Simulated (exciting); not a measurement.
# Se K-edge absorption of Li2Se, all-electron BSE, part 2 of 2

Wanted: the near-edge spectrum and the bound core excitons at the Se K edge of Li2Se.

exciting sodium; X-ray absorption, core-level Bethe-Salpeter equation, exchange and statically screened direct term, Tamm-Dancoff, all-electron LAPW+lo PBE.

So far. Step 3 (A richer basis for the empty states): Against the first ground state the total energy moves by -3 meV an atom and the gap by -0.01 eV.

## (4) Screening, kernels and BSE for Se atom 1

The absorber has 8 Li at 2.60 Å (cubic, site symmetry m-3m).

File input.xml:

```
<input>
  <title>Li2Se</title>
  <structure speciespath="." autormt="false" epslat="1.0e-5">
    <crystal>
      <basevect>0.0000000000 5.6739026881 5.6739026881</basevect>
      <basevect>5.6739026881 0.0000000000 5.6739026881</basevect>
      <basevect>5.6739026881 5.6739026881 0.0000000000</basevect>
    </crystal>
    <species speciesfile="Se.xml" rmt="2.300">
      <atom coord="0.0000000000 0.0000000000 0.0000000000"/>
    </species>
    <species speciesfile="Li.xml" rmt="2.300">
      <atom coord="0.7500000000 0.7500000000 0.7500000000"/>
      <atom coord="0.2500000000 0.2500000000 0.2500000000"/>
    </species>
  </structure>
  <groundstate do="skip" xctype="GGA_PBE" ngridk="4 4 4" rgkmax="7" gmaxvr="14" nempty="8" swidth="0.001" maxscl="100" epsengy="1e-5"/>
  <xs xstype="BSE" ngridk="5 5 5" ngridq="5 5 5" vkloff="0.097 0.273 0.493" rgkmax="7" nempty="25" gqmax="3" lmaxapwwf="5" lmaxemat="2" broad="0.04300" tevout="true">
    <energywindow intv="458.793 460.410" points="439"/>
    <screening screentype="full" nempty="44"/>
    <BSE xas="true" xasspecies="1" xasatom="1" xasedge="K" bsetype="singlet" nstlxas="1 21"/>
    <qpointset>
      <qpoint>0 0 0</qpoint>
    </qpointset>
    <plan>
      <doonly task="xsgeneigvec"/>
      <doonly task="writepmatxs"/>
      <doonly task="scrgeneigvec"/>
      <doonly task="scrwritepmat"/>
      <doonly task="screen"/>
      <doonly task="scrcoulint"/>
      <doonly task="exccoulint"/>
    </plan>
  </xs>
</input>
```

File input.xml for the last start (plan only):

```
  <plan>
    <doonly task="bse"/>
  </plan>
```

Command:

```console
$ OMP_NUM_THREADS=1 mpirun -n 4 exciting
$ OMP_NUM_THREADS=4 exciting
```

Numbers of over 12 decimals in the logs are rounded to 6 here.

What it wrote:

```text
| EXCITING SODIUM started for task xsgeneigvec ( 301)                          =
One-shot GS runs for BSE calculations
One-shot GS runs for k+qmt/2 grids
Info(xsgeneigvec): Generating eigenvectors for Q-point      1
Info(xsgeneigvec): Generation of eigenvectors finished
| EXCITING SODIUM started for task writepmatxs ( 320)                          =
Info(writepmatxs): Momentum matrix elements finished
| EXCITING SODIUM started for task scrgeneigvec ( 401)                         =
One-shot GS runs for BSE calculations
One-shot GS runs for k+qmt/2 grids
Info(xsgeneigvec): Generating eigenvectors for Q-point      1
Using screening GS parameters.
Info(xsgeneigvec): Generation of eigenvectors finished
| EXCITING SODIUM started for task scrwritepmat ( 420)                         =
Info(writepmatxs): Momentum matrix elements finished
Info(scrwritepmat): Momentum matrix elements for screening finished
| EXCITING SODIUM started for task screen ( 430)                               =
Info(screenlauncher): Calculating screening for unshifted q-grid.
Info(screenlauncher): Number of q points:      10
Info(screenlauncher): lowest (partially)  unoccupied state:     12
Info(screenlauncher): highest (partially) occupied state  :     11
Info(screenlauncher): number of occupied states considered:   11
Info(screenlauncher): number of unoccupied states considered:   45
Info(screenlauncher): Starting loop over q-points
Info(screenlauncher): Screening for unshifted q-grid finished
Info(screenlauncher): Screening finished
| EXCITING SODIUM started for task scrcoulint ( 440)                           =
Info(scrcoulintlauncher): Setting up screened Coulomb interaction matrix W.
Info(scrcoulintlauncher): Using momentum transfer vectors from list :   1 to  1
Info(scrcoulintlauncher): Calculating screened Coulomb interaction matrix W
Info(scrcoulintlauncher): Momentum transfer list index: iqmt=  1
Info(scrcoulintlauncher): Momentum transfer: vqmtl=   0.000   0.000   0.000
Info(scrcoulintlauncher): Calculating RR block of W
Info(scrcoulint): Inspecting occupations...
Info(setranges_modxs): Number of non-reduced k-points:      125
Info(setranges_modxs): Number of states considered:       37
Info(setranges_modxs): Number of (partially) occupied states:       18
Info(setranges_modxs): Highest (partially) occupied states:       11
Info(setranges_modxs): Number of (partially) unoccupied states:       26
Info(setranges_modxs): Lowest (partially) unoccupied states:       12
Info(scrcoulint): Selecting transitions...
Info(select_transitions): Inspecting transitions in the  band interval:
  lowest occupied state:   1
  highest occupied state:   2
  lowest unoccupied state:  12
  highest unoccupied state:  32
  Opening gap with a scissor of:      0.000/H      0.000/eV
Info(select_transitions): Number of participating transitions:    5250
Info(scrcoulint): Size of file SCCLI will be about     0.206999 GB
Info(scrcoulint): Using q-grid
Info(scrcoulint): Number of reduced q-points:     10
Info(scrcoulint): Number of non-reduced q-points:    125
Info(scrcoulint): Calculating W(G1,G2,qr) fourier coefficients
Info(scrcoulint): Calculating W matrix elements
Info(scrcoulintlauncher): Screened coulomb interaction finished for iqmt=   1
| EXCITING SODIUM started for task exccoulint ( 441)                           =
Info(exccoulintlauncher): Setting up exchange interaction matrix V.
Info(exccoulintlauncher): Using momentum transfer vectors from list :   1 to  1
Info(exccoulintlauncher):Calculating exchange interaction matrix V
Info(exccoulintlauncher): Momentum transfer list index: iqmt=  1
Info(exccoulintlauncher): Momentum transfer: vqmtl=   0.000   0.000   0.000
Info(exccoulintlauncher): Calculating RR block of V
Info(exccoulint): Inspecting occupations...
Info(setranges_modxs): Number of non-reduced k-points:      125
Info(setranges_modxs): Number of states considered:       37
Info(setranges_modxs): Number of (partially) occupied states:       18
Info(setranges_modxs): Highest (partially) occupied states:       11
Info(setranges_modxs): Number of (partially) unoccupied states:       26
Info(setranges_modxs): Lowest (partially) unoccupied states:       12
Info(exccoulint): Selecting transitions...
Info(select_transitions): Inspecting transitions in the  band interval:
  lowest occupied state:   1
  highest occupied state:   2
  lowest unoccupied state:  12
  highest unoccupied state:  32
  Opening gap with a scissor of:      0.000/H      0.000/eV
Info(select_transitions): Number of participating transitions:    5250
Info(exccoulint): Size of file EXCLI will be about     0.206999 GB
Info(exccoulint): Generating plane wave matrix elements for momentum transfer iqmt=   1
  Timing (in seconds)	   :     555.802
Info(exccoulint): Generating V matrix elements
Info(exccoulint): Zeroing Coulomb potential at G+qmt index:  1
Info(exccoulintlauncher): Exchange interaction finished for iqmt=   1
| EXCITING SODIUM started for task bse ( 445)                                  =
Info(bselauncher): Init time:    0.418671
Info(bselauncher): Setting up and diagonalizing BSE Hamiltonian.
Info(bselauncher): Using momentum transfer vectors from list :   1 to  1
Info(bselauncher): Distributing qmt-points over   1 processes.
Info(bselauncher): BSE type: singlet
Info(bselauncher): Momentum transfer list index: iqmt=  1
Info(bselauncher): Momentum transfer: vqmtl=   0.000   0.000   0.000
Info(bse): Inspecting occupations...
Info(setranges_modxs): Number of non-reduced k-points:      125
Info(setranges_modxs): Number of states considered:       37
Info(setranges_modxs): Number of (partially) occupied states:       18
Info(setranges_modxs): Highest (partially) occupied states:       11
Info(setranges_modxs): Number of (partially) unoccupied states:       26
Info(setranges_modxs): Lowest (partially) unoccupied states:       12
Info(select_transitions): Inspecting transitions in the  band interval:
  lowest occupied state:   1
  highest occupied state:   2
  lowest unoccupied state:  12
  highest unoccupied state:  32
  Opening gap with a scissor of:      0.000/H      0.000/eV
Info(select_transitions): Number of participating transitions:    5250
Info(bse): Selecting transitions...
Info(bse):bsegap (eV): 12496.484702
Info(bse): Assembling BSE matrix
  RR/RA blocks of global BSE-Hamiltonian:
  Size of the Hamiltonian:    5250
  Number of k-points:     125
  Distributing matrix to   1 processes
  Local matrix shape   5250 x  5250
Info(bse): max local RAM needed for BSE matrices ~     0.410713 GB
Info(setup_bse_block): Setting up RR part of hamiltonian
Info(setup_bse_block): Singlet spin state
Info(bse): Diagonalizing RR Hamiltonian (TDA)
Info(bse): Invoking Lapack routine ZHEEVR
      5250 eigen solutions found in the interval:
         i1=       1 i2=    5250
Info(bse): Writing excition energies and oscillator strengths to text file.
Info(makespectrum_dist): Making spectrum using formula for coupling with time reversed AR basis.
Info(makespectrum_dist): Using formalism for vanishing momentum transfer.
Info(writederived): Writing quantities derived from the macroscopic dielectric function.
Info(bselauncher): Spectrum finished for iqmt=  1
Info(bselauncher): All done for BSE type singlet
```

Wall time 20 min (4 MPI ranks of Arm Neoverse V1, shared host).

Wall time by task: xsgeneigvec 3.8 s, writepmatxs 8.5 s, scrgeneigvec 3.1 s, scrwritepmat 2.3 s, screen 1.7 min, scrcoulint 7.7 min, exccoulint 9.3 min, bse 73 s.

The Se K spectrum of Se atom 1 (energy from the Kohn–Sham onset, core level to the lowest empty state found on the meshes used, 12496.40 eV; the ground-state mesh sets it, and the shifted mesh has its lowest transition 0.09 eV above it; Im ε scaled to the maximum of the singlet run; cut below the end of the band set):

```tsv
E (eV)	Im ε
-8.0	0.03
-7.0	0.03
-6.0	0.04
-5.0	0.05
-4.0	0.07
-3.0	0.10
-2.0	0.16
-1.0	0.27
0.0	0.53
1.0	0.79
2.0	0.93
3.0	1.00
4.0	0.91
5.0	0.77
6.0	0.65
7.0	0.54
8.0	0.46
9.0	0.46
10.0	0.49
11.0	0.46
12.0	0.39
13.0	0.37
14.0	0.34
15.0	0.32
16.0	0.31
17.0	0.31
18.0	0.30
```

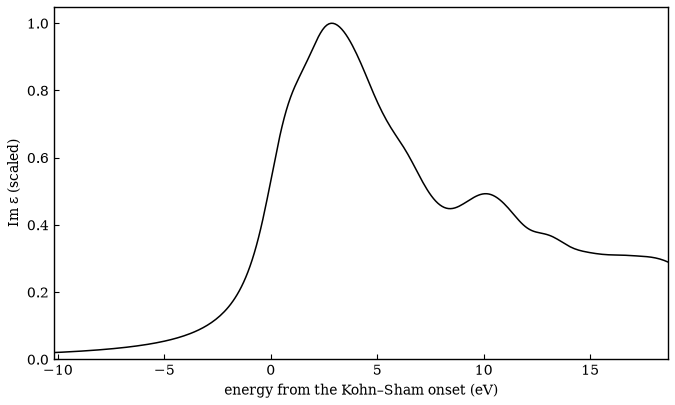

The Se K edge of Se atom 1.

Maxima (height): 2.8 eV (1.00) and 10.0 eV (0.49).

The Hamiltonian has 5250 rows. The lowest groups of eigenvalues and the brightest ones, on the scale above (the program counts from the shifted mesh's onset, 0.09 eV higher). Core spinors bring spin-forbidden partners, so dark means forbidden by spin or by symmetry, and the shifted mesh splits states that symmetry would keep together:

```tsv
energy (eV)	states within 10 meV	relative strength
-0.687	2	0.0014
-0.426	2	0.0075
-0.317	2	0.0068
-0.109	2	0.0053
-0.026	2	0.32
0.005	2	0.016
0.239	2	0.57
0.457	2	0.64
0.597	2	0.64
2.287	2	0.64
2.321	4	1.00
3.690	4	0.55
6.347	4	0.64
```

## (5) Independent particles

input.xml: that of step 4 with these lines changed.

```diff
@@ -20,3 +20,3 @@
     <screening screentype="full" nempty="44"/>
-    <BSE xas="true" xasspecies="1" xasatom="1" xasedge="K" bsetype="singlet" nstlxas="1 21"/>
+    <BSE xas="true" xasspecies="1" xasatom="1" xasedge="K" bsetype="IP" nstlxas="1 21"/>
     <qpointset>
@@ -25,9 +25,3 @@
     <plan>
-      <doonly task="xsgeneigvec"/>
-      <doonly task="writepmatxs"/>
-      <doonly task="scrgeneigvec"/>
-      <doonly task="scrwritepmat"/>
-      <doonly task="screen"/>
-      <doonly task="scrcoulint"/>
-      <doonly task="exccoulint"/>
+      <doonly task="bse"/>
     </plan>
```

Command:

```console
$ OMP_NUM_THREADS=4 exciting
```

What it wrote:

```text
| EXCITING SODIUM started for task bse ( 445)                                  =
Info(bselauncher): Init time:    0.416538
Info(bselauncher): Setting up and diagonalizing BSE Hamiltonian.
Info(bselauncher): Using momentum transfer vectors from list :   1 to  1
Info(bselauncher): Distributing qmt-points over   1 processes.
Info(bselauncher): BSE type: IP
Info(bselauncher): Momentum transfer list index: iqmt=  1
Info(bselauncher): Momentum transfer: vqmtl=   0.000   0.000   0.000
Info(bse): Inspecting occupations...
Info(setranges_modxs): Number of non-reduced k-points:      125
[...]
highest unoccupied state:  32
  Opening gap with a scissor of:      0.000/H      0.000/eV
Info(select_transitions): Number of participating transitions:    5250
Info(bse): Selecting transitions...
Info(bse):bsegap (eV): 12496.484702
Info(bse): IP requested, nothing much to do
Info(bse): Writing excition energies and oscillator strengths to text file.
Info(makespectrum_dist): Making spectrum using formula for coupling with time reversed AR basis.
Info(makespectrum_dist): Using formalism for vanishing momentum transfer.
Info(writederived): Writing quantities derived from the macroscopic dielectric function.
Info(bselauncher): Spectrum finished for iqmt=  1
Info(bselauncher): All done for BSE type IP
```

Wall time 1.5 s (4 threads).

Maxima (height): 6.7 eV (0.74) and 11.7 eV (0.63). The spectrum differs from the singlet run by 50 % r.m.s. Moving the earlier curve by +3.4 eV leaves 23 %. The highest maximum lies at 6.7 eV (0.74), against 2.8 eV (1.00).

## (6) Exchange alone

input.xml: that of step 5 with these lines changed.

```diff
@@ -20,3 +20,3 @@
     <screening screentype="full" nempty="44"/>
-    <BSE xas="true" xasspecies="1" xasatom="1" xasedge="K" bsetype="IP" nstlxas="1 21"/>
+    <BSE xas="true" xasspecies="1" xasatom="1" xasedge="K" bsetype="RPA" nstlxas="1 21"/>
     <qpointset>
```

Command:

```console
$ OMP_NUM_THREADS=4 exciting
```

What it wrote:

```text
| EXCITING SODIUM started for task bse ( 445)                                  =
Info(bselauncher): Init time:    0.416930
Info(bselauncher): Setting up and diagonalizing BSE Hamiltonian.
Info(bselauncher): Using momentum transfer vectors from list :   1 to  1
Info(bselauncher): Distributing qmt-points over   1 processes.
Info(bselauncher): BSE type: RPA
Info(bselauncher): Momentum transfer list index: iqmt=  1
Info(bselauncher): Momentum transfer: vqmtl=   0.000   0.000   0.000
Info(bse): Inspecting occupations...
Info(setranges_modxs): Number of non-reduced k-points:      125
[...]
Info(setup_bse_block): Setting up RR part of hamiltonian
Info(setup_bse_block): Using RPA approximation
Info(bse): Diagonalizing RR Hamiltonian (TDA)
Info(bse): Invoking Lapack routine ZHEEVR
      5250 eigen solutions found in the interval:
         i1=       1 i2=    5250
Info(bse): Writing excition energies and oscillator strengths to text file.
Info(makespectrum_dist): Making spectrum using formula for coupling with time reversed AR basis.
Info(makespectrum_dist): Using formalism for vanishing momentum transfer.
Info(writederived): Writing quantities derived from the macroscopic dielectric function.
Info(bselauncher): Spectrum finished for iqmt=  1
Info(bselauncher): All done for BSE type RPA
```

Elapsed: 76 s, on 4 threads.

Maxima (height): 6.7 eV (0.74) and 11.7 eV (0.63). The spectrum is that of the independent-particle run within 1 %.

## (7) Coarser mesh

Changed against the first singlet run: k mesh from 5×5×5 to 3×3×3.

input.xml: that of step 6 with these lines changed.

```diff
@@ -17,6 +17,6 @@
   <groundstate do="skip" xctype="GGA_PBE" ngridk="4 4 4" rgkmax="7" gmaxvr="14" nempty="8" swidth="0.001" maxscl="100" epsengy="1e-5"/>
-  <xs xstype="BSE" ngridk="5 5 5" ngridq="5 5 5" vkloff="0.097 0.273 0.493" rgkmax="7" nempty="25" gqmax="3" lmaxapwwf="5" lmaxemat="2" broad="0.04300" tevout="true">
+  <xs xstype="BSE" ngridk="3 3 3" ngridq="3 3 3" vkloff="0.097 0.273 0.493" rgkmax="7" nempty="25" gqmax="3" lmaxapwwf="5" lmaxemat="2" broad="0.04300" tevout="true">
     <energywindow intv="458.793 460.410" points="439"/>
     <screening screentype="full" nempty="44"/>
-    <BSE xas="true" xasspecies="1" xasatom="1" xasedge="K" bsetype="RPA" nstlxas="1 21"/>
+    <BSE xas="true" xasspecies="1" xasatom="1" xasedge="K" bsetype="singlet" nstlxas="1 21"/>
     <qpointset>
@@ -25,3 +25,9 @@
     <plan>
-      <doonly task="bse"/>
+      <doonly task="xsgeneigvec"/>
+      <doonly task="writepmatxs"/>
+      <doonly task="scrgeneigvec"/>
+      <doonly task="scrwritepmat"/>
+      <doonly task="screen"/>
+      <doonly task="scrcoulint"/>
+      <doonly task="exccoulint"/>
     </plan>
```

File input.xml for the last start (plan only):

```
  <plan>
    <doonly task="bse"/>
  </plan>
```

Command:

```console
$ OMP_NUM_THREADS=1 mpirun -n 4 exciting
$ OMP_NUM_THREADS=4 exciting
```

What it wrote:

```text
| EXCITING SODIUM started for task xsgeneigvec ( 301)                          =
One-shot GS runs for BSE calculations
One-shot GS runs for k+qmt/2 grids
Info(xsgeneigvec): Generating eigenvectors for Q-point      1
Info(xsgeneigvec): Generation of eigenvectors finished
| EXCITING SODIUM started for task writepmatxs ( 320)                          =
Info(writepmatxs): Momentum matrix elements finished
| EXCITING SODIUM started for task scrgeneigvec ( 401)                         =
One-shot GS runs for BSE calculations
One-shot GS runs for k+qmt/2 grids
[...]
Info(setup_bse_block): Setting up RR part of hamiltonian
Info(setup_bse_block): Singlet spin state
Info(bse): Diagonalizing RR Hamiltonian (TDA)
Info(bse): Invoking Lapack routine ZHEEVR
      1134 eigen solutions found in the interval:
         i1=       1 i2=    1134
Info(bse): Writing excition energies and oscillator strengths to text file.
Info(makespectrum_dist): Making spectrum using formula for coupling with time reversed AR basis.
Info(makespectrum_dist): Using formalism for vanishing momentum transfer.
Info(writederived): Writing quantities derived from the macroscopic dielectric function.
Info(bselauncher): Spectrum finished for iqmt=  1
Info(bselauncher): All done for BSE type singlet
```

Run time: 2.9 min. Hardware: 4 MPI ranks.

These settings are cheaper. The spectrum differs from the singlet run by 3 % r.m.s. The first bright state moves from -0.03 to -0.44 eV. The lowest bare transition of this run lies at 0.24 eV, against 0.09. A coarse mesh samples few band energies, and it inflates the long-range part of the attraction.

```tsv
E (eV)	first run	this run
-8.0	0.03	0.03
-7.0	0.03	0.03
-6.0	0.04	0.04
-5.0	0.05	0.05
-4.0	0.07	0.07
-3.0	0.10	0.10
-2.0	0.16	0.16
-1.0	0.27	0.28
0.0	0.53	0.53
1.0	0.79	0.78
2.0	0.93	0.92
3.0	1.00	0.97
4.0	0.91	0.89
5.0	0.77	0.80
6.0	0.65	0.69
7.0	0.54	0.53
8.0	0.46	0.46
9.0	0.46	0.48
10.0	0.49	0.47
11.0	0.46	0.44
12.0	0.39	0.38
13.0	0.37	0.38
14.0	0.34	0.34
15.0	0.32	0.33
16.0	0.31	0.32
17.0	0.31	0.32
18.0	0.30	0.31
```

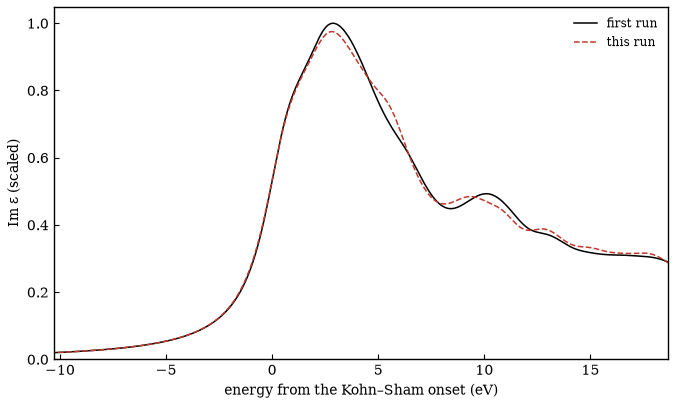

This run beside the first singlet run.

## (8) The levels of theory side by side

```tsv
level	curve passes 0.15 (eV)	highest maximum (eV)	its height
IP	0.4	6.7	0.74
RPA	0.4	6.7	0.74
singlet	-2.0	2.8	1.00
```

```tsv
E (eV)	IP	RPA	singlet
-8.0	0.02	0.02	0.03
-7.0	0.02	0.02	0.03
-6.0	0.02	0.02	0.04
-5.0	0.03	0.03	0.05
-4.0	0.03	0.03	0.07
-3.0	0.04	0.04	0.10
-2.0	0.06	0.06	0.16
-1.0	0.08	0.08	0.27
0.0	0.12	0.12	0.53
1.0	0.21	0.21	0.79
2.0	0.32	0.32	0.93
3.0	0.43	0.43	1.00
4.0	0.57	0.57	0.91
5.0	0.69	0.69	0.77
6.0	0.73	0.73	0.65
7.0	0.73	0.73	0.54
8.0	0.66	0.66	0.46
9.0	0.54	0.54	0.46
10.0	0.54	0.54	0.49
11.0	0.61	0.61	0.46
12.0	0.62	0.62	0.39
13.0	0.54	0.54	0.37
14.0	0.50	0.50	0.34
15.0	0.46	0.46	0.32
16.0	0.44	0.44	0.31
17.0	0.44	0.44	0.31
18.0	0.44	0.44	0.30
```

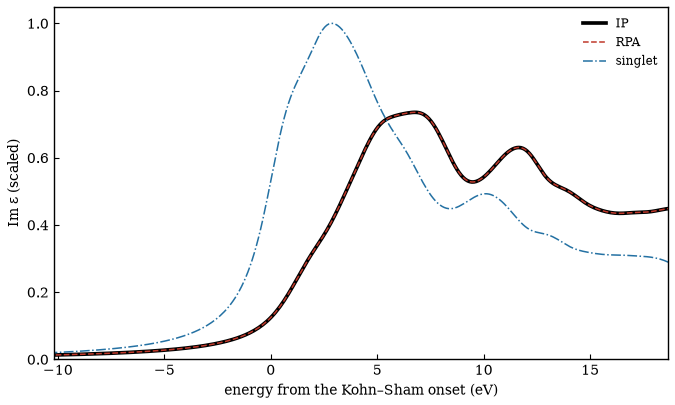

The spectrum at each level.

## (9) Results

* absorber and edge: Se K, atom 1
* surroundings: 8 Li at 2.60 Å (cubic, site symmetry m-3m)
* first bright state: -0.03 eV from the Kohn–Sham onset, on this mesh
* highest maximum: 2.8 eV
* cost of the BSE run: 20 min on 4 MPI ranks of Arm Neoverse V1, shared host; the last task ran on as many threads

Is a core exciton bound? Undecided on this mesh: the first bright state (over 5 % of the brightest) lies at -0.03 eV from the Kohn–Sham onset and at -0.12 eV from the lowest bare transition of its own mesh; weaker or dark states reach down to -0.69 eV. Exchange alone changes the independent-particle spectrum by 0.0 % r.m.s. A mesh of 125 points doesn't converge binding energies. The kernel cutoff is low for a compact core orbital, so the effect of exchange is a lower bound. The zero comes from the unshifted 4×4×4 ground-state mesh; it is exact only where the band minimum lies on that mesh. The Kohn–Sham onset, 12496 eV, is no photon energy (tabulated edge of the element: 12658 eV): the scale needs a rigid shift. No quasiparticle correction widens the gap or stretches the bands. Vibrations and energy-dependent lifetimes are left out. The structure is a published determination, not relaxed.

[Banner, clock and machine lines of the logs are left out without a mark of their own.]

[Logs are printed without paths, hosts, clocks, repeated set-up lines and the standing remarks that a program may print on its own settings, such as how far it seeks lower states.]

[Hosts, paths, dates, database ids (printed as entryN), source tags and the programs' standing remarks are cut or masked in the printed files.]
